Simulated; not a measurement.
**Single-point calculation, with input and output: Al**

Al (slab, 16 atoms in the cell), computed with DFT PBE+D3(BJ), scalar-relativistic, plane waves, PAW, PAW set soft_1, no spin polarisation.

The structure derives from an entry of the Crystallography Open Database. Figures and captions count atoms from 1; the log counts them from 0 in places.

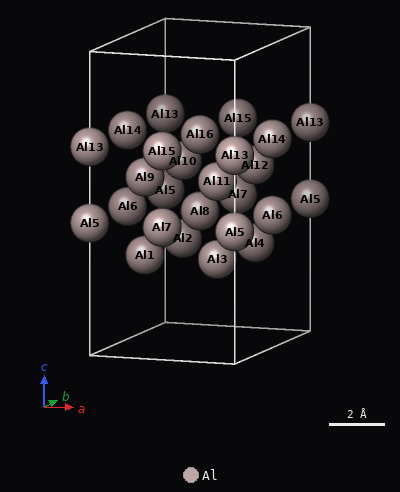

**Figure 1.** The input geometry (spheres-only view of the cell of the calculation, with the vacuum cut short, seen slightly off an axis; atoms are numbered from 1 in the order of the input).

The input
```yaml
crystal:
  lattice:
    - [5.6314608543, 0.0, 0.0]
    - [0.0, 7.9640883162, 0.0]
    - [0.0, 0.0, 21.3288851192]
  atoms:
    - { symbol: Al, position: [0.25, 0.25, 0.1875391038] }
    - { symbol: Al, position: [0.25, 0.75, 0.1875391038] }
    - { symbol: Al, position: [0.75, 0.25, 0.1875391038] }
    - { symbol: Al, position: [0.75, 0.75, 0.1875391038] }
    - { symbol: Al, position: [0.0, 0.0, 0.2535465489] }
    - { symbol: Al, position: [0.0, 0.5, 0.2535465489] }
    - { symbol: Al, position: [0.5, 0.0, 0.2535465489] }
    - { symbol: Al, position: [0.5, 0.5, 0.2535465489] }
    - { symbol: Al, position: [0.25, 0.25, 0.3225569796] }
    - { symbol: Al, position: [0.25, 0.75, 0.3225569796] }
    - { symbol: Al, position: [0.75, 0.25, 0.3225569796] }
    - { symbol: Al, position: [0.75, 0.75, 0.3225569796] }
    - { symbol: Al, position: [0.0, 0.0, 0.3858094351] }
    - { symbol: Al, position: [0.0, 0.5, 0.3858094351] }
    - { symbol: Al, position: [0.5, 0.0, 0.3858094351] }
    - { symbol: Al, position: [0.5, 0.5, 0.3858094351] }
basis:
  ecutwfc: 420
kpoints:
  mp_grid: { grid: [5, 4, 1] }
hamiltonian:
  xc: pbe
  pseudopotentials: { kind: paw, paw: { folder: soft_1 } }
  dispersion: d3bj
scf:
  occupations: { method: gaussian, width: 0.1 }
output:
  forces: true
  eigenvalues: true
  write_density: true
  write_potential: true
  elf: true
  volumetric_format: npy
efield:
  axis: 3
  dipole_correction: true
  ramp_width: 0.04
```

Launched with:
```bash
dft run input.yaml --threads 1 --pin off --max-ram 3072MiB --backend cpu --events-out ev --progress --plain --runs-dir out
```

Output
```
Engine: dft, aarch64-unknown-linux-gnu
Pseudopotentials: kind: paw
Pseudopotential: Al, paw, valence charge 3, recommended cutoff 420 eV (normal), [file]
Functional definition: PBE
  parameter kappa = 0.804
  parameter beta = 0.06672455060314922
  exchange = pbe_x(kappa = kappa, mu = beta*pi^2/3)
  correlation = pbe_c(beta = beta)
Crystal: 16 atoms, lattice volume = 956.589 Å³
Basis set: ecut = 420 eV, 18727 PW (Γ), exchange–correlation on 80×108×288 points (8 copies of the dense FFT grid, shifted against one another)
Bands: 40, of which v1, the nominal top of the filled ones, is band 24 counted from 1 (23 counted from 0)
Symmetry: 16 space group operations
Space group: Pmm2 (ITA 25), of the structure as read, at distance tolerance 9.9e-5 Å
k-points: 9 of 20
Non-local potential: Al, projectors of the file, l = 0: 2, l = 1: 2, l = 2: 1
PAW form: soft (Blöchl's): semilocal exchange-correlation on the pseudo side does not see the compensation charge
PAW one-centre angular grid: Al, 110 points (default); XC on 64 Gauss nodes
Initial density: superposition of atomic densities (neutral atoms: chi_scale 0, normalization atom)
Initial wavefunctions: pseudopotential atomic-orbital guess
Functional: x = pbe(κ = 0.804, μ = 0.2195149727645171), c = pbe(β = 0.06672455060314922)
SCF iter   1: F=—  HF=-8601.707072 eV  |F-HF|=—  |Δ(HF+E_count)|=         —  Δρ=1.66e-2  dr2=1.69e1  ethr=3.10e-3  p=0.000 e·Å  D=7.10e-9 V/Å  ΔV_dip=-0.00 eV  dr2_dipole=1.16e-2  V_vac-E_F(+/−)=6.30/6.30 eV  ⟨swp⟩=8.8  Hψ=2279  notcnv=0
efield: sawtooth ramp at fractional position 0.7667 (placed from the atoms, in the widest stretch of the axis that holds none; the zero of the levels goes with the place), width 0.0400; the density the first Hamiltonian is built on has a dipole p = 0.000 e·Å; the dipole correction subtracts the counter field D = 7.10e-9 V/Å, which shifts the + side's vacuum level by -0.00 eV against the − side's; the planar-averaged density in the ramp window peaks in size at 1.4e-8 e/Å³
preconditioner: auto → LDOS  [metal: Δε(μ)=0.060 eV  Ē_g=6.251 eV  σ=0.100 eV  W_gap=0.32  n_scr=80 (ndim 8)  ℏωp=8.3 eV  f_vac=0.549  D(μ)=5.06/eV (n_scr^D=12)  β→1.0]
SCF iter   2: F=—  HF=-8602.941359 eV  |F-HF|=—  |Δ(HF+E_count)|=    1.23e0  Δρ=1.87e-2  dr2=3.43e1  ethr=3.10e-3  p=-0.018 e·Å  D=-3.43e-3 V/Å  ΔV_dip=0.07 eV  dr2_dipole=1.62e-2  V_vac-E_F(+/−)=2.11/2.04 eV  ⟨swp⟩=5.2  Hψ=958  notcnv=0  defer=74
SCF iter   3: F=—  HF=-8598.360331 eV  |F-HF|=—  |Δ(HF+E_count)|=    4.58e0  Δρ=3.32e-3  dr2=3.60e-1  ethr=3.10e-3  p=-0.004 e·Å  D=-7.76e-4 V/Å  ΔV_dip=0.02 eV  dr2_dipole=3.78e-4  V_vac-E_F(+/−)=3.98/3.97 eV  ⟨swp⟩=4.2  Hψ=895  notcnv=0  defer=62
SCF iter   4: F=—  HF=-8598.332313 eV  |F-HF|=—  |Δ(HF+E_count)|=   2.80e-2  Δρ=8.70e-4  dr2=7.28e-2  ethr=7.50e-4  p=-0.004 e·Å  D=-7.80e-4 V/Å  ΔV_dip=0.02 eV  dr2_dipole=2.70e-4  V_vac-E_F(+/−)=3.85/3.83 eV  ⟨swp⟩=1.9  Hψ=454  notcnv=0  defer=62
SCF iter   5: F=—  HF=-8598.324755 eV  |F-HF|=—  |Δ(HF+E_count)|=   7.56e-3  Δρ=2.06e-4  dr2=2.28e-3  ethr=1.52e-4  p=0.001 e·Å  D=1.73e-4 V/Å  ΔV_dip=-0.00 eV  dr2_dipole=1.53e-6  V_vac-E_F(+/−)=3.94/3.95 eV  ⟨swp⟩=2.3  Hψ=446  notcnv=0  defer=62
SCF iter   6: F=—  HF=-8598.324435 eV  |F-HF|=—  |Δ(HF+E_count)|=   3.20e-4  Δρ=6.13e-5  dr2=3.67e-4  ethr=4.75e-6  p=-0.000 e·Å  D=-2.54e-5 V/Å  ΔV_dip=0.00 eV  dr2_dipole=1.58e-5  V_vac-E_F(+/−)=3.98/3.98 eV  ⟨swp⟩=2.1  Hψ=516  notcnv=0  defer=62
SCF iter   7: F=—  HF=-8598.324406 eV  |F-HF|=—  |Δ(HF+E_count)|=   2.83e-5  Δρ=1.33e-5  dr2=1.49e-5  ethr=7.64e-7  p=0.001 e·Å  D=2.38e-4 V/Å  ΔV_dip=-0.01 eV  dr2_dipole=2.40e-9  V_vac-E_F(+/−)=3.98/3.99 eV  ⟨swp⟩=2.3  Hψ=424  notcnv=0  defer=62
SCF iter   8: F=—  HF=-8598.324315 eV  |F-HF|=—  |Δ(HF+E_count)|=   9.17e-5  Δρ=3.04e-6  dr2=2.71e-7  ethr=3.11e-8  p=0.001 e·Å  D=2.11e-4 V/Å  ΔV_dip=-0.00 eV  dr2_dipole=5.95e-8  V_vac-E_F(+/−)=3.99/3.99 eV  ⟨swp⟩=2.2  Hψ=543  notcnv=0  defer=62
SCF iter   9: F=-8598.324315 eV  HF=-8598.324315 eV  |F-HF|=1.66e-8  |Δ(HF+E_count)|=   2.57e-7  Δρ=8.14e-7  dr2=4.84e-8  ethr=2.08e-10  p=0.001 e·Å  D=2.24e-4 V/Å  ΔV_dip=-0.00 eV  dr2_dipole=5.72e-10  V_vac-E_F(+/−)=3.99/3.99 eV  ⟨swp⟩=30.4  Hψ=3900  notcnv=0
SCF 1 converged in 9 iterations: F = -8598.324315 eV  dr2 = 4.84e-8
  greatest PAW one-centre occupation: 0.481 electrons in one spin orbital (limit 2), on the Al atom at site 3 (counted from 0), in its partial waves of l = 0
```

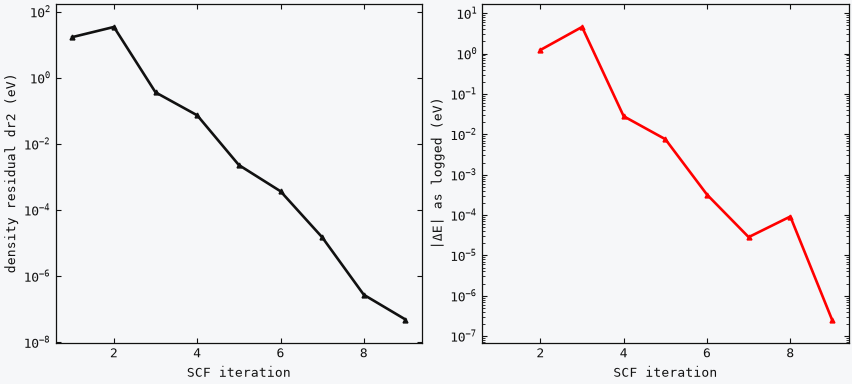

**Figure 2.** Convergence of the self-consistent field: density residual dr2 and size of the energy change against the SCF iteration. The residual comes down, with one marked jump up, by a factor of about 2, at step 2.

```
WARN: The input density's exchange-correlation potential varies sharply where the density is thin. Do not read a vacuum level from v_tot or v_xc, or from such a field of the output density. On a cell that repeats whose density bears no net charge and no dipole along the vacuum's axis use v_es (v_loc + v_h of the components); under efield.dipole_correction with no amplitude use v_es + v_field, which holds any external_charges[].barrier, or the levels of the report's work_function block, which leave it out; under a non-zero efield.amplitude the vacuum is tilted and has no level; on a cell that repeats and bears such a dipole with no correction it is tilted too, and efield.dipole_correction with no amplitude gives each side of its ramp a level where efield: is served; in a cell that repeats whose density bears a net charge (total_charge, or a fill off its count) it is curved and has none; of a slab under crystal.periodic whose density bears no net charge use v_es, which has a level on each side, short of where the two are joined; of another it falls or rises all the way out and has none; of a slab beside external_charges read slab_vacuum_level instead, which it has where they leave it neutral. The grid or the basis barely resolves most such structure, and the values can differ between equally converged runs; as a rule a tighter scf.convergence.dr2_threshold does not remove it. Where the density itself ripples (under the LDA too) a higher basis.ecutwfc lessens it. The files hold the spikes' plane waves up to the density's cutoff. Files: v_tot and the like, and their columns of v_z.tsv (output.write_potential); v_xc and the like, and their columns of v_comp_z.tsv (output.write_potential_components); where files of the output density stand in their place, no point of their own thin density is over the threshold below, and this is of outcome.potential() and, of a run that writes arrays (npy), the arrays of these names. Measured: with its Gaussian average of σ = 0.25 Å subtracted twice, the exchange-correlation potential is over 0.1 eV at 28 of the grid points where the equally averaged density (valence and model cores) is under 1e-3 e/Å³, and 0.191 eV at the most among them, at an averaged density of 1.3e-7 e/Å³. See output.write_potential in the manual, Limitations
SCF converged after 9 iterations
Free energy (F): -8598.324315 eV
Harris-Foulkes:  -8598.324315 eV  (|F-HF|=1.66e-8)
Internal energy: -8598.287299 eV  (E = F + TS)
E sigma→0 (E₀):  -8598.305807 eV
Entropy (-TS):   -0.037016 eV (-2.314 meV/atom)
Fermi energy:    -0.629101 eV
Dipole field:    D = 0.000209 V/Å  (p = 0.001107 e·Å, saw-weighted, corrected)
Work function:   Φ+ = 3.9860 eV   Φ− = 3.9905 eV
Levels:          The Fermi level and band energies are counted from a zero that moves with the ramp; work functions are not
--- Per-component energies (eV) ---
  E_band       = -226.584427
  E_kinetic    = 338.942015
  E_local      = -8562.797950  (includes V_loc(G=0)·N_el)
  E_nonlocal   = 163.542632
  E_hartree    = 4169.037338
  E_xc         = -589.427274
  E_vxc        = -448.224558  (∫ρ·V_xc dr)
  E_paw        = -7510.506045  (= ΣΔE_a)
  E_vpaw       = -56.104602  (= ΣTr[D̂ρ^β])
  E_aug_tail   = -0.000039  (compensation charges beyond the density's cutoff)
  E_efield     = 0.000000  (sawtooth field / dipole correction)
  E_vefield    = -0.000147  (∫n·V_field dr)
  E_ewald      = 3396.274516
  E_disp       = -3.352491  (pairwise vdW)
  E_smearing   = -0.037016  (= −TS)
  E_closure    = 0.000000  (closes the sum)
  Σ components = -8598.324315   (vs F -8598.324315, Δ=0.00e0)
--- Forces (eV/Å), atoms counted from 1 ---
  atom   1  Al    -0.00000000     0.00000000     0.19523844
  atom   2  Al    -0.00000000     0.00000000     0.19523844
  atom   3  Al    -0.00000000     0.00000000     0.19523844
  atom   4  Al    -0.00000000     0.00000000     0.19523844
  atom   5  Al     0.00000000     0.00000000    -0.11139927
  atom   6  Al     0.00000000     0.00000000    -0.11139927
  atom   7  Al     0.00000000     0.00000000    -0.11139927
  atom   8  Al     0.00000000     0.00000000    -0.11139927
  atom   9  Al     0.00000000     0.00000000    -0.04849278
  atom  10  Al     0.00000000     0.00000000    -0.04849278
  atom  11  Al     0.00000000     0.00000000    -0.04849278
  atom  12  Al     0.00000000     0.00000000    -0.04849278
  atom  13  Al     0.00000000    -0.00000000    -0.03534358
  atom  14  Al     0.00000000    -0.00000000    -0.03534358
  atom  15  Al     0.00000000    -0.00000000    -0.03534358
  atom  16  Al     0.00000000    -0.00000000    -0.03534358
  max |Σ_I F_I| component: 1.12e-5 eV/Å
--- Band table (eV; the first three rows and the last of 9) ---
  k-point 0: bands = ["-11.0970", "-8.8464", "-8.7916", "-8.6537", "-6.5574", "-6.5277", "-6.4175", "-6.3820", "-5.3162", "-4.5392", "-4.5151", "-4.1712", "-4.1413", "-4.1288", "-4.0808", "-3.0886", "-3.0659", "-2.7578", "-2.3863", "-2.3655", "-2.2135", "-1.4043", "-1.3596", "-1.1567", "-0.8127", "-0.7999", "-0.4535", "0.4983", "0.5249", "0.5882", "1.2312", "1.2548", "1.3620", "1.3822", "1.4707", "1.5104", "1.6497", "2.3261", "2.3400", "2.9309"]
  k-point 1: bands = ["-10.9527", "-9.8061", "-8.5157", "-7.7240", "-7.1704", "-6.4181", "-6.3886", "-5.3145", "-5.3070", "-5.2909", "-5.2005", "-4.2038", "-4.0106", "-3.9982", "-3.7990", "-3.2715", "-3.2613", "-2.7499", "-2.7124", "-2.2219", "-2.0746", "-1.7719", "-0.6945", "-0.6880", "-0.6814", "-0.6595", "-0.0218", "0.1365", "0.1842", "0.4795", "0.5814", "0.5893", "0.9571", "1.2541", "1.8682", "2.1409", "2.1512", "2.4144", "2.4411", "2.5775"]
  k-point 2: bands = ["-10.5210", "-10.5210", "-8.1103", "-8.1103", "-6.0015", "-6.0015", "-5.9731", "-5.9731", "-5.9442", "-5.9442", "-4.9242", "-4.9242", "-3.6307", "-3.6307", "-3.6187", "-3.6187", "-3.3422", "-3.3422", "-1.9171", "-1.9171", "-1.5434", "-1.5434", "-1.4932", "-1.4932", "-0.3912", "-0.3912", "-0.3765", "-0.3765", "0.4676", "0.4676", "1.0516", "1.0516", "1.0678", "1.0678", "1.2746", "1.2746", "2.5224", "2.5224", "2.5347", "2.5347"]
  k-point 8: bands = ["-9.7831", "-9.7831", "-8.8667", "-8.8667", "-7.3792", "-7.3792", "-6.4733", "-6.4733", "-5.2327", "-5.2327", "-4.3591", "-4.3591", "-4.2017", "-4.2017", "-3.3190", "-3.3190", "-2.6478", "-2.6478", "-1.7912", "-1.7912", "-1.7609", "-1.7609", "-1.2577", "-1.2577", "-0.2229", "-0.2229", "0.6580", "0.6580", "0.8906", "0.8906", "1.2061", "1.2061", "1.8772", "1.8772", "1.9384", "1.9384", "2.6084", "2.6084", "2.9813", "2.9813"]
```

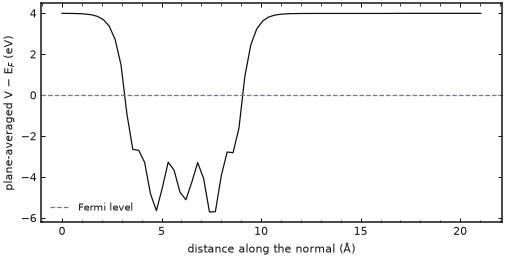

**Figure 3.** Plane average of the electrostatic potential energy of an electron across the cell, from the Fermi level. The vacuum level lies 3.99 eV above the Fermi level.

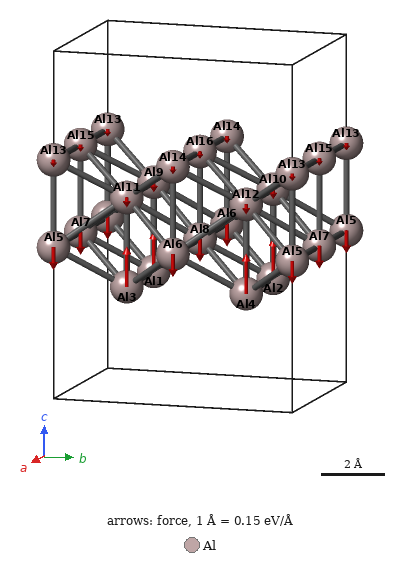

**Figure 4.** Forces on the atoms as red arrows (ball-and-stick view of the cell of the calculation, with the vacuum cut short, seen slightly off an axis; atoms are numbered from 1 in the order of the input). The largest act on Al1, Al2, Al3, Al4 (0.20 eV/Å); Al5, Al6, Al7, Al8 (0.11 eV/Å). The geometry is not a stationary point of this energy.

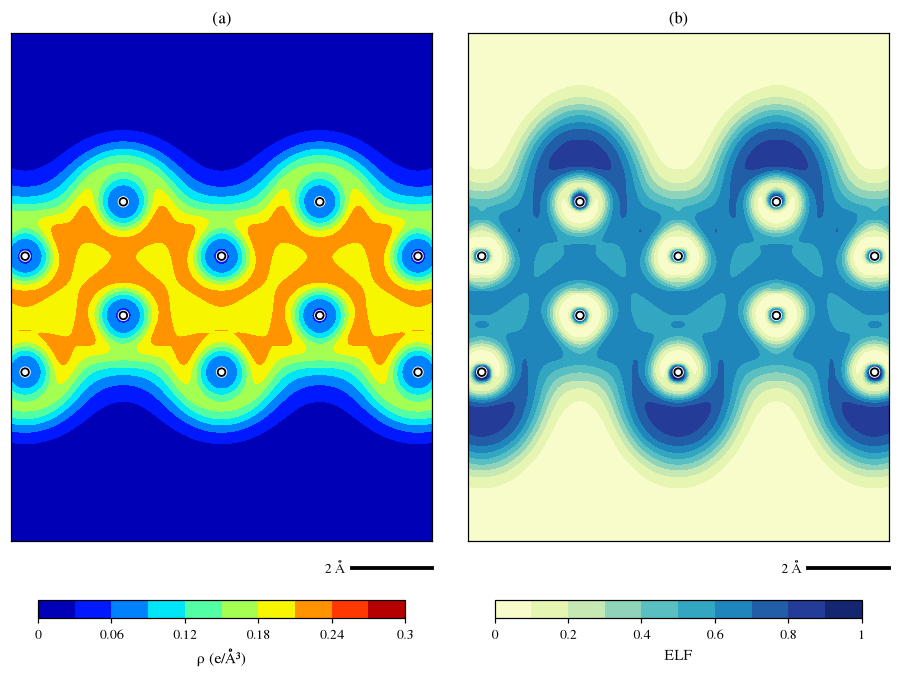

**Figure 5.** (a) valence electron density; (b) electron localisation function on the (11̄0) plane of the calculation cell, a cut from vacuum to vacuum. Circles mark the nuclei in the plane (Al). Atoms in the plane: Al. Al–Al (2.82 Å): ρ is about 0.21 e/Å³ halfway; the ELF peaks at about 0.70 between the atoms. Al–Al (2.85 Å): ρ at the midpoint is about 0.21 e/Å³; the ELF peaks at about 0.65 between the atoms. The density dies away to nearly zero in the vacuum. The fields are those of the smooth PAW valence density.

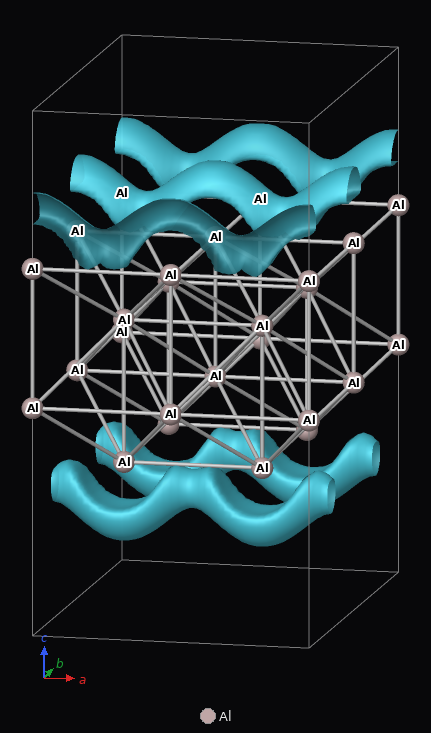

**Figure 6.** Isosurface of the ELF at 0.8 (cyan), seen slightly off an axis. Core shells and regions of very low density are left out. Sticks mark near contacts. Counts are for one cell; the picture repeats the cell along the surface.  Values along the shortest contacts: Al–Al (2.79 Å): the ELF peaks at about 0.70 between the atoms. Al–Al (2.85 Å): the ELF peaks at about 0.65 between the atoms.

Results in brief

```csv
quantity,value
outcome,converged
electrons treated,48
free energy,−8598.3243 eV
"work function, top face",3.99 eV
"work function, bottom face",3.99 eV
Fermi energy,−0.629 eV
gap on the k-point mesh,none (metallic)
work function (upper face),3.99 eV
largest force (length of the vector),0.195 eV/Å
hardware,"1 thread of Arm Neoverse V2, 24 GiB of memory available, shared host"
wall time,34 s
peak memory,0.83 GiB
```

Remarks

The program warns: the exchange-correlation potential is rough where the density is thin.
